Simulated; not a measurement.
**Si: geometry relaxation (part 1 of 3)**

The run: geometry relaxation of Si (slab, 5 atoms in the cell). Method and program: DFT LDA, scalar-relativistic, plane waves, PAW, PAW set soft_1, spin-polarised.

The structure derives from an entry of the Crystallography Open Database. The input holds or restrains some coordinates. Forces given for the steps count only the free coordinates. Figures and captions count atoms from 1; the log counts them from 0 in places.

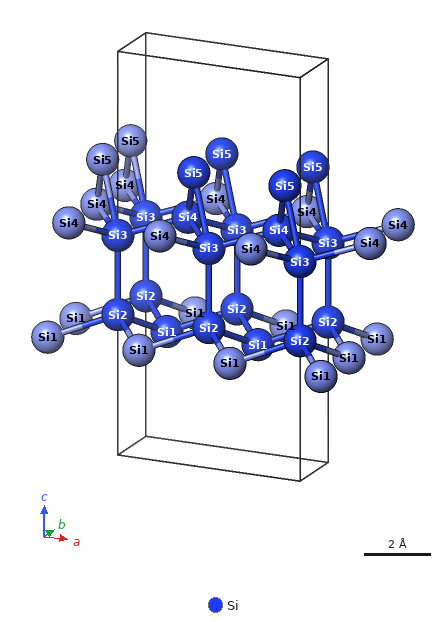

The structure as given in the input (ball-and-stick view of the 2 × 1 repeat of the cell, with the vacuum cut short, seen slightly off an axis; neighbours outside the cell are drawn fainter; atoms are numbered from 1 in the order of the input). An atom can appear more than once, as a periodic image. Near neighbours in the periodic cell (some may lie outside the picture): Si has 3 Si at 2.34 Å; Si has 4 Si at 2.30 to 2.46 Å; Si has 5 Si at 2.30 to 2.46 Å; Si has 2 Si at 2.35 to 2.37 Å.

**Input**
```yaml
crystal:
  lattice:
    - [3.8195065206, 0.0, 0.0]
    - [-1.9097532603, 3.3077896768, 0.0]
    - [0.0, 0.0, 19.3772904594]
  atoms:
    - { symbol: Si, position: [0.3333333333, 0.6666666667, 0.2064272096] }
    - { symbol: Si, position: [0.0, 0.0, 0.2466626339] }
    - { symbol: Si, position: [0.0, 0.0, 0.3734220759] }
    - { symbol: Si, position: [0.6666666667, 0.3333333333, 0.4065217723] }
    - { symbol: Si, position: [0.8333333333, 1.0, 0.4914641848], spin: 2.0 }
basis:
  ecutwfc: 420
kpoints:
  mp_grid: { grid: [9, 9, 1] }
hamiltonian:
  xc: lda
  pseudopotentials: { kind: paw, paw: { folder: soft_1 } }
scf:
  occupations: { method: gaussian, width: 0.05 }
output:
  forces: true
  eigenvalues: true
  populations: true
magnetization:
  spin_polarized: true
relax:
  adjacent_minimum: "off"
  f_tol: 0.025
  max_steps: 16
  constraints: [{ sites: [0, 1, 2, 3] }, { sites: [4], fix: xy }]
efield:
  axis: 3
  dipole_correction: true
  ramp_width: 0.04
```

Launched with:
```bash
dft run input.yaml --threads 1 --pin off --max-ram 3072MiB --backend cpu --events-out ev --progress --plain --runs-dir out
```

**What the program printed**
```
Warning: [file] the record states the generating functional pbe (its physics header spells it `PBE`), which answers neither for hamiltonian.xc's functional nor for the lda family's — results may be inconsistent (PPs are generated against a specific XC)
Engine: dft, aarch64-unknown-linux-gnu
Pseudopotentials: kind: paw
Pseudopotential: Si, paw, valence charge 4, recommended cutoff 420 eV (normal), [file]
Functional definition: SPW92
  exchange = slater_x
  correlation = pw_c
Crystal: 5 atoms, lattice volume = 244.815 Å³
Basis set: ecut = 420 eV, 4793 PW (Γ)
Bands: 16, of which v1, the nominal top of the filled ones, is band 10 counted from 1 (9 counted from 0)
Symmetry: 1 space group operations
k-points: 41 of 81 (time reversal used)
Non-local potential: Si, projectors of the file, l = 0: 2, l = 1: 2, l = 2: 1
PAW form: soft (Blöchl's): semilocal exchange-correlation on the pseudo side does not see the compensation charge
PAW frozen core: Si, regenerated for the run's functional, and the local potential with it (the file was generated under x = pbe(κ = 0.804, μ = 0.2195149727645171), c = pbe(β = 0.06672455060314922))
PAW one-centre angular grid: Si, 110 points (default); XC on 64 Gauss nodes
Initial density: superposition of atomic densities (neutral atoms: chi_scale 0, normalization atom)
Starting moments: Σ|m| = 2 μB on 1 of 5 sites
Initial wavefunctions: pseudopotential atomic-orbital guess
Functional: x = slater, c = lda
SCF iter   1: F=—  HF=-3039.871711 eV  |F-HF|=—  |Δ(HF+E_count)|=         —  Δρ=1.69e-2 (↑1.69e-2 ↓1.49e-2)  dr2=3.73e0  dr2_m=2.06e-1  M=0.728 μB ∫|m|=0.759 μB  β_m=0.30  ethr=3.10e-3  p=-0.000 e·Å  D=-7.44e-8 V/Å  ΔV_dip=0.00 eV  dr2_dipole=3.63e-1  V_vac-E_F(+/−)=6.48/6.48 eV  ⟨swp⟩=11.0  Hψ=12438  notcnv=0
efield: sawtooth ramp at fractional position 0.8289 (placed from the atoms, in the widest stretch of the axis that holds none; the zero of the levels goes with the place), width 0.0400; the density the first Hamiltonian is built on has a dipole p = -0.000 e·Å; the dipole correction subtracts the counter field D = -7.44e-8 V/Å, which shifts the + side's vacuum level by +0.00 eV against the − side's; the planar-averaged density in the ramp window peaks in size at 7.2e-8 e/Å³
preconditioner: auto → LDOS  [metal: Δε(μ)=0.013 eV  Ē_g=7.721 eV  σ=0.050 eV  W_gap=0.14  n_scr=10 (ndim 8)  ℏωp=10.6 eV  f_vac=0.482  D(μ)=4.09/eV (n_scr^D=10)]
spin=Collinear: LDOS preconditioning applied to the charge; magnetization (m = ρ↑ − ρ↓) channel mixes plain (no charge-response kernel on spin).
SCF iter   2: F=—  HF=-3039.633119 eV  |F-HF|=—  |Δ(HF+E_count)|=   2.39e-1  Δρ=1.24e-2 (↑1.24e-2 ↓1.06e-2)  dr2=2.04e0  dr2_m=1.29e-1  M=0.557 μB ∫|m|=0.589 μB  β_m=0.30  ethr=3.10e-3  p=0.012 e·Å  D=8.93e-3 V/Å  ΔV_dip=-0.17 eV  dr2_dipole=1.97e-1  V_vac-E_F(+/−)=6.10/6.27 eV  ⟨swp⟩=1.5  Hψ=2032  notcnv=0  defer=46  κ⁻¹=1.0e0(r=1)
SCF iter   3: F=—  HF=-3039.398092 eV  |F-HF|=—  |Δ(HF+E_count)|=   2.35e-1  Δρ=7.17e-3 (↑7.17e-3 ↓5.83e-3)  dr2=2.41e-1  dr2_m=7.68e-2  M=0.428 μB ∫|m|=0.465 μB  β_m=0.30  ethr=3.10e-3  p=0.036 e·Å  D=2.66e-2 V/Å  ΔV_dip=-0.52 eV  dr2_dipole=1.59e-3  V_vac-E_F(+/−)=5.16/5.68 eV  ⟨swp⟩=3.1  Hψ=2762  notcnv=0  defer=46  κ⁻¹=6.3e-3(r=2)
SCF iter   4: F=—  HF=-3039.434227 eV  |F-HF|=—  |Δ(HF+E_count)|=   3.61e-2  Δρ=4.89e-3 (↑4.89e-3 ↓4.47e-3)  dr2=3.07e-2  dr2_m=4.67e-2  M=0.357 μB ∫|m|=0.384 μB  β_m=0.30  ethr=1.21e-3  p=0.034 e·Å  D=2.48e-2 V/Å  ΔV_dip=-0.48 eV  dr2_dipole=3.34e-4  V_vac-E_F(+/−)=5.04/5.52 eV  ⟨swp⟩=2.8  Hψ=2413  notcnv=0  defer=116  κ⁻¹=1.4e-3(r=3)
SCF iter   5: F=—  HF=-3039.473222 eV  |F-HF|=—  |Δ(HF+E_count)|=   3.90e-2  Δρ=3.84e-3 (↑3.84e-3 ↓3.58e-3)  dr2=8.06e-3  dr2_m=2.92e-2  M=0.283 μB ∫|m|=0.308 μB  β_m=0.30  ethr=1.53e-4  p=0.033 e·Å  D=2.44e-2 V/Å  ΔV_dip=-0.47 eV  dr2_dipole=5.66e-4  V_vac-E_F(+/−)=4.94/5.41 eV  ⟨swp⟩=3.1  Hψ=2299  notcnv=0  defer=116  κ⁻¹=6.8e-4(r=4)
SCF iter   6: F=—  HF=-3039.499177 eV  |F-HF|=—  |Δ(HF+E_count)|=   2.60e-2  Δρ=2.94e-3 (↑2.94e-3 ↓2.83e-3)  dr2=1.18e-3  dr2_m=1.86e-2  M=0.217 μB ∫|m|=0.241 μB  β_m=0.30  ethr=4.03e-5  p=0.028 e·Å  D=2.10e-2 V/Å  ΔV_dip=-0.41 eV  dr2_dipole=6.74e-5  V_vac-E_F(+/−)=4.92/5.33 eV  ⟨swp⟩=2.2  Hψ=1800  notcnv=0  defer=116  κ⁻¹=2.4e-5(r=5)
SCF iter   7: F=—  HF=-3039.515949 eV  |F-HF|=—  |Δ(HF+E_count)|=   1.68e-2  Δρ=2.33e-3 (↑2.33e-3 ↓2.32e-3)  dr2=4.32e-4  dr2_m=1.20e-2  M=0.164 μB ∫|m|=0.186 μB  β_m=0.44  ethr=5.91e-6  p=0.026 e·Å  D=1.93e-2 V/Å  ΔV_dip=-0.37 eV  dr2_dipole=3.70e-5  V_vac-E_F(+/−)=4.92/5.30 eV  ⟨swp⟩=2.4  Hψ=1911  notcnv=0  defer=116
Mixer restart at iter 7: flushing history
spin-set hold released at iteration 7 (site moments contracting): the magnetisation degrees of freedom join the quasi-Newton model from the next iteration; the mixer history was flushed
SCF iter   8: F=—  HF=-3039.531112 eV  |F-HF|=—  |Δ(HF+E_count)|=   1.52e-2  Δρ=1.67e-3 (↑1.67e-3 ↓1.66e-3)  dr2=2.93e-4  dr2_m=6.21e-3  M=0.102 μB ∫|m|=0.123 μB  β_m=0.65  ethr=2.16e-6  p=0.026 e·Å  D=1.89e-2 V/Å  ΔV_dip=-0.37 eV  dr2_dipole=2.27e-6  V_vac-E_F(+/−)=4.93/5.29 eV  ⟨swp⟩=2.1  Hψ=2050  notcnv=0  defer=116
density mixer auto → msr1: a metal under ldos (density of states about μ 0.96 of a free-electron gas's, 10 screened modes)
SCF iter   9: F=—  HF=-3039.545984 eV  |F-HF|=—  |Δ(HF+E_count)|=   1.49e-2  Δρ=2.37e-4 (↑2.12e-4 ↓2.37e-4)  dr2=4.05e-4  dr2_m=1.03e-4  M=-0.008 μB ∫|m|=0.008 μB  β_m=0.72  ethr=1.47e-6  p=0.023 e·Å  D=1.71e-2 V/Å  ΔV_dip=-0.33 eV  dr2_dipole=1.31e-4  V_vac-E_F(+/−)=4.94/5.27 eV  ⟨swp⟩=3.1  Hψ=3244  notcnv=0  defer=116
SCF iter  10: F=—  HF=-3039.546149 eV  |F-HF|=—  |Δ(HF+E_count)|=   1.65e-4  Δρ=8.41e-5 (↑6.25e-5 ↓8.41e-5)  dr2=2.22e-5  dr2_m=9.77e-6  M=0.003 μB ∫|m|=0.005 μB  β_m=0.72  ethr=1.47e-6  p=0.023 e·Å  D=1.70e-2 V/Å  ΔV_dip=-0.33 eV  dr2_dipole=1.04e-6  V_vac-E_F(+/−)=4.94/5.27 eV  ⟨swp⟩=2.7  Hψ=2066  notcnv=0  defer=116
SCF iter  11: F=—  HF=-3039.546166 eV  |F-HF|=—  |Δ(HF+E_count)|=   1.65e-5  Δρ=3.34e-5 (↑3.34e-5 ↓3.12e-5)  dr2=8.21e-6  dr2_m=1.86e-6  M=0.001 μB ∫|m|=0.002 μB  β_m=0.73  ethr=7.81e-8  p=0.023 e·Å  D=1.68e-2 V/Å  ΔV_dip=-0.33 eV  dr2_dipole=1.01e-6  V_vac-E_F(+/−)=4.94/5.27 eV  ⟨swp⟩=16.4  Hψ=9623  notcnv=0
SCF iter  12: F=—  HF=-3039.546169 eV  |F-HF|=—  |Δ(HF+E_count)|=   3.90e-6  Δρ=1.10e-5 (↑1.10e-5 ↓1.09e-5)  dr2=1.01e-6  dr2_m=1.89e-7  M=0.000 μB ∫|m|=0.001 μB  β_m=0.86  ethr=4.11e-8  p=0.023 e·Å  D=1.67e-2 V/Å  ΔV_dip=-0.32 eV  dr2_dipole=1.28e-7  V_vac-E_F(+/−)=4.94/5.26 eV  ⟨swp⟩=6.0  Hψ=5990  notcnv=0
SCF iter  13: F=—  HF=-3039.546170 eV  |F-HF|=—  |Δ(HF+E_count)|=   4.04e-7  Δρ=3.47e-6 (↑3.47e-6 ↓3.42e-6)  dr2=2.85e-7  dr2_m=8.25e-9  M=-0.000 μB ∫|m|=0.000 μB  β_m=0.80  ethr=5.05e-9  p=0.022 e·Å  D=1.66e-2 V/Å  ΔV_dip=-0.32 eV  dr2_dipole=2.41e-8  V_vac-E_F(+/−)=4.94/5.26 eV  ⟨swp⟩=4.1  Hψ=4086  notcnv=0
iter 14 did not close the SCF: its close was put off for the exchange–correlation potential of the local minority spin (scf_convergence_deferred on its scf_iter line)
SCF iter  14: F=-3039.546170 eV  HF=-3039.546170 eV  |F-HF|=1.55e-8  |Δ(HF+E_count)|=   6.24e-9  Δρ=1.12e-6 (↑1.12e-6 ↓8.91e-7)  dr2=1.77e-8  dr2_m=1.25e-9  M=-0.000 μB ∫|m|=0.000 μB  β_m=0.90  ethr=1.42e-9  p=0.022 e·Å  D=1.66e-2 V/Å  ΔV_dip=-0.32 eV  dr2_dipole=4.93e-9  V_vac-E_F(+/−)=4.94/5.26 eV  ⟨swp⟩=3.0  Hψ=2742  notcnv=0
SCF iter  15: F=-3039.546170 eV  HF=-3039.546170 eV  |F-HF|=1.06e-10  |Δ(HF+E_count)|=   3.80e-9  Δρ=5.09e-7 (↑5.09e-7 ↓4.81e-7)  dr2=1.19e-9  dr2_m=4.57e-10  M=-0.000 μB ∫|m|=0.000 μB  ethr=8.86e-11  p=0.022 e·Å  D=1.66e-2 V/Å  ΔV_dip=-0.32 eV  dr2_dipole=1.25e-10  V_vac-E_F(+/−)=4.94/5.26 eV  ⟨swp⟩=1.0  Hψ=3483  notcnv=0
WARN: the starting moments were not kept: the SCF closed with an absolute magnetisation of 3.6e-4 μB, where they sum to 2 μB in size (1 site). That is at most 0.1 of that sum. Measured as dr2_m measures the in/out step, that magnetisation stands 1.5e-8 eV from none, at or under the dr2_threshold of 1.6e-5 eV: it is no larger than a step whose dr2_m would equal this threshold. The system may hold no moment; this SCF shows only that its start led to no more than that. To try another start: raise the starting moments (crystal.atoms[].spin, magnetization.per_species, magnetization.initial_magnetization, or on a non-collinear deck that types none of these the spinor_matrix: blocks that start its atoms; where the total moment is fixed, keep their sum and leave initial_magnetization as it is; typed ones take the place of any that the run laid by itself, positive ones on a crystal's lanthanoids without a Hubbard term where scf.initial_density.shell_occupations: [] is typed) or, if the notice of its spin-set hold's release reads "site moments contracting" or "site moments show no strong build", lengthen the hold (scf.mixing.spin_hold: { on: { confirm: 4 } }). Each may lead to a state that holds a moment. A second SCF, from the converged charge density, with the starting moments and any scf.initial_density.shell_occupations laid on it anew, would have followed, and was not run: the deck does not ask for one (magnetization.retry_lost_moments is false, the default). To let it run, set magnetization.retry_lost_moments: true and run the deck again, where that key's refused combinations let it; where memory then withholds it, that run's warning says so.
SCF 1 converged in 15 iterations: F = -3039.546170 eV  dr2 = 1.19e-9
  greatest PAW one-centre occupation: 0.730 electrons in one spin orbital (limit 2), on the Si atom at site 4 (counted from 0), in its partial waves of l = 0
relax step   1: F+E_penalty+E_count = -3039.54616981 eV  Δ(F+E_penalty+E_count) = +0.000e0 eV  max|allowed force component| = 8.848e-1 eV/Å  Δτ_max = 0.0000 Å  (15 SCF iters, dr2 threshold 1.56e-5 eV, accepted)
Initial density: handed on by an earlier stage of this run
Starting moments: Σ|m| = 2 μB on 1 of 5 sites; this step starts from the density that it was given
Initial wavefunctions: those handed on with the density
iter 1 solved again at ethr=2.80e-4 eV; its pass at ethr=3.10e-3 eV (dr2=5.60e-2 eV) is discarded
SCF iter   1: F=—  HF=-3039.584218 eV  |F-HF|=—  |Δ(HF+E_count)|=         —  Δρ=1.15e-3 (↑8.59e-4 ↓1.15e-3)  dr2=5.48e-2  dr2_m=9.53e-4  M=-0.006 μB ∫|m|=0.027 μB  β_m=0.30  ethr=2.80e-4  p=0.022 e·Å  D=1.66e-2 V/Å  ΔV_dip=-0.32 eV  dr2_dipole=2.37e-2  V_vac-E_F(+/−)=4.91/5.23 eV  ⟨swp⟩=1.4  Hψ=5302  notcnv=0  defer=112
efield: sawtooth ramp at fractional position 0.8289 (handed on by an earlier solve), width 0.0400; the density the first Hamiltonian is built on has a dipole p = 0.022 e·Å; the dipole correction subtracts the counter field D = 1.66e-2 V/Å, which shifts the + side's vacuum level by -0.32 eV against the − side's; the planar-averaged density in the ramp window peaks in size at 5.9e-7 e/Å³
preconditioner: auto → none  [insulator: Δε(μ)=0.083 eV  Ē_g=7.417 eV  σ=0.050 eV  W_gap=0.60  n_scr=10 (ndim 8)  ℏωp=10.6 eV  f_vac=0.491  D(μ)=2.12/eV (n_scr^D=6)  ε∞_Penn≈3.0]
SCF iter   2: F=—  HF=-3039.817888 eV  |F-HF|=—  |Δ(HF+E_count)|=   2.34e-1  Δρ=5.01e-3 (↑5.01e-3 ↓5.01e-3)  dr2=6.50e0  dr2_m=5.00e-4  M=-0.007 μB ∫|m|=0.025 μB  β_m=0.08  ethr=2.74e-4  p=0.098 e·Å  D=7.27e-2 V/Å  ΔV_dip=-1.41 eV  dr2_dipole=3.48e0  V_vac-E_F(+/−)=4.35/5.76 eV  ⟨swp⟩=4.5  Hψ=2591  notcnv=0  defer=111  recentre
preconditioner: auto → LDOS  [metal: Δε(μ)=0.005 eV  Ē_g=7.381 eV  σ=0.050 eV  W_gap=0.05  n_scr=10 (ndim 8)  ℏωp=10.6 eV  f_vac=0.491  D(μ)=5.42/eV (n_scr^D=30)]
spin=Collinear: LDOS preconditioning applied to the charge; magnetization (m = ρ↑ − ρ↓) channel mixes plain (no charge-response kernel on spin).
density mixer auto → msr1: a metal under ldos (density of states about μ 1.00 of a free-electron gas's, 10 screened modes)
SCF iter   3: F=—  HF=-3039.582832 eV  |F-HF|=—  |Δ(HF+E_count)|=   2.35e-1  Δρ=9.60e-4 (↑6.87e-4 ↓9.60e-4)  dr2=1.40e-2  dr2_m=8.01e-4  M=-0.004 μB ∫|m|=0.025 μB  β_m=0.11  ethr=2.74e-4  p=0.026 e·Å  D=1.89e-2 V/Å  ΔV_dip=-0.37 eV  dr2_dipole=4.26e-3  V_vac-E_F(+/−)=4.88/5.25 eV  ⟨swp⟩=3.6  Hψ=2758  notcnv=0  defer=101
SCF iter   4: F=—  HF=-3039.582644 eV  |F-HF|=—  |Δ(HF+E_count)|=   1.88e-4  Δρ=7.50e-4 (↑5.22e-4 ↓7.50e-4)  dr2=2.34e-3  dr2_m=5.44e-4  M=-0.002 μB ∫|m|=0.021 μB  β_m=0.20  ethr=6.99e-5  p=0.028 e·Å  D=2.03e-2 V/Å  ΔV_dip=-0.39 eV  dr2_dipole=1.34e-5  V_vac-E_F(+/−)=4.87/5.26 eV  ⟨swp⟩=1.1  Hψ=1249  notcnv=0  defer=101
SCF iter   5: F=—  HF=-3039.582968 eV  |F-HF|=—  |Δ(HF+E_count)|=   3.24e-4  Δρ=3.01e-4 (↑2.33e-4 ↓3.01e-4)  dr2=3.46e-4  dr2_m=1.12e-4  M=-0.001 μB ∫|m|=0.010 μB  β_m=0.37  ethr=1.17e-5  p=0.026 e·Å  D=1.92e-2 V/Å  ΔV_dip=-0.37 eV  dr2_dipole=1.42e-5  V_vac-E_F(+/−)=4.88/5.25 eV  ⟨swp⟩=2.4  Hψ=2066  notcnv=0  defer=101
SCF iter   6: F=—  HF=-3039.583134 eV  |F-HF|=—  |Δ(HF+E_count)|=   1.66e-4  Δρ=1.00e-4 (↑1.00e-4 ↓9.68e-5)  dr2=6.57e-5  dr2_m=1.40e-5  M=0.000 μB ∫|m|=0.004 μB  β_m=0.56  ethr=1.73e-6  p=0.026 e·Å  D=1.90e-2 V/Å  ΔV_dip=-0.37 eV  dr2_dipole=1.48e-5  V_vac-E_F(+/−)=4.88/5.25 eV  ⟨swp⟩=2.3  Hψ=2020  notcnv=0  defer=101
iter 7 did not close the SCF: its close was put off for a magnetic moment that had not settled (scf_convergence_deferred on its scf_iter line)
SCF iter   7: F=-3039.583162 eV  HF=-3039.583161 eV  |F-HF|=1.36e-6  |Δ(HF+E_count)|=   2.63e-5  Δρ=2.59e-5 (↑2.44e-5 ↓2.59e-5)  dr2=2.36e-6  dr2_m=1.08e-6  M=0.000 μB ∫|m|=0.002 μB  β_m=0.68  ethr=2.45e-7  p=0.026 e·Å  D=1.91e-2 V/Å  ΔV_dip=-0.37 eV  dr2_dipole=1.11e-7  V_vac-E_F(+/−)=4.89/5.26 eV  ⟨swp⟩=13.5  Hψ=8711  notcnv=0
iter 8 did not close the SCF: its close was put off for a magnetic moment that had not settled (scf_convergence_deferred on its scf_iter line)
SCF iter   8: F=-3039.583163 eV  HF=-3039.583164 eV  |F-HF|=2.78e-7  |Δ(HF+E_count)|=   3.03e-6  Δρ=6.56e-6 (↑6.56e-6 ↓5.07e-6)  dr2=3.75e-7  dr2_m=5.50e-8  M=0.000 μB ∫|m|=0.001 μB  β_m=0.74  ethr=1.18e-8  p=0.026 e·Å  D=1.91e-2 V/Å  ΔV_dip=-0.37 eV  dr2_dipole=9.53e-8  V_vac-E_F(+/−)=4.89/5.26 eV  ⟨swp⟩=3.8  Hψ=5271  notcnv=0
SCF iter   9: F=-3039.583164 eV  HF=-3039.583164 eV  |F-HF|=1.06e-8  |Δ(HF+E_count)|=   1.22e-7  Δρ=1.81e-6 (↑1.21e-6 ↓1.81e-6)  dr2=1.99e-8  dr2_m=4.02e-9  M=0.000 μB ∫|m|=0.000 μB  ethr=1.88e-9  p=0.026 e·Å  D=1.91e-2 V/Å  ΔV_dip=-0.37 eV  dr2_dipole=5.70e-9  V_vac-E_F(+/−)=4.89/5.26 eV  ⟨swp⟩=1.1  Hψ=3463  notcnv=0
the starting moments were not kept: the SCF closed with an absolute magnetisation of 4.2e-4 μB, where they sum to 2 μB in size (1 site). That is at most 0.1 of that sum. Measured as dr2_m measures the in/out step, that magnetisation stands 1.5e-8 eV from none, at or under the dr2_threshold of 4.9e-5 eV: it is no larger than a step whose dr2_m would equal this threshold.
SCF 2 converged in 9 iterations: F = -3039.583164 eV  dr2 = 1.99e-8
  greatest PAW one-centre occupation: 0.732 electrons in one spin orbital (limit 2), on the Si atom at site 4 (counted from 0), in its partial waves of l = 0
relax step   2: F+E_penalty+E_count = -3039.58316381 eV  Δ(F+E_penalty+E_count) = -3.699e-2 eV  max|allowed force component| = 4.532e-1 eV/Å  Δτ_max = 0.0559 Å  (9 SCF iters, dr2 threshold 4.89e-5 eV, accepted)
iter 1 solved again at ethr=3.12e-4 eV; its pass at ethr=3.10e-3 eV (dr2=6.24e-2 eV) is discarded
```

The LDA relaxation behind this (5 atoms in its input) took 3.3 min (wall time) on one thread of Arm Neoverse V1, with a peak memory of 0.58 GiB. The host was shared, and the program was a development build.
